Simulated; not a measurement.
# How the atoms sit in K₂Sn₂O₃

K₂Sn₂O₃ (space group I2₁3, No. 199), a = 8.313 Å. Cell and atoms were relaxed with PBEsol.

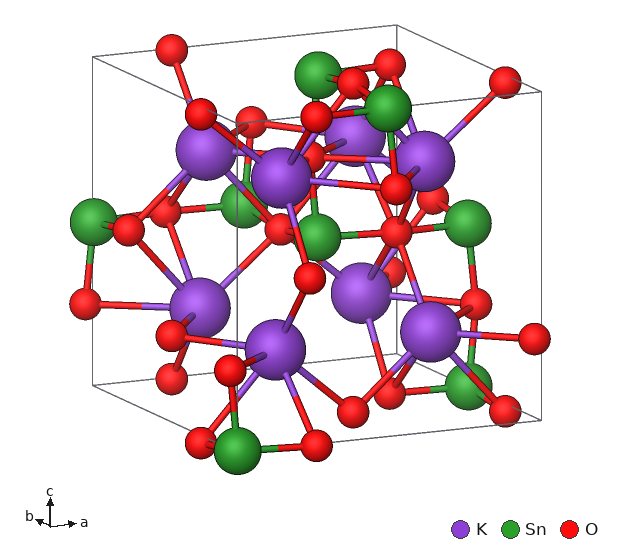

The frame is the conventional cell. Atoms beyond the cell are drawn where they complete the neighbours of those inside.

Each K has six O neighbours, three at 2.82 Å and three at 2.96 Å. Each Sn has three O neighbours, 2.07 Å away. Each O is bound to four K and two Sn. The bonds link all atoms into one three-dimensional net.

With 4 formula units in a cell of 574.4 Å³ the density is 4.20 g/cm³. The structure is taken as given: this run doesn't tell whether it is the form that the compound takes at room conditions.

The run (cell relaxation, PBEsol, K2Sn2O3, 14 atoms, k-mesh 5×5×5, cutoff 420 eV) took 2.5 min on 1 thread of Arm Neoverse V1, shared host.
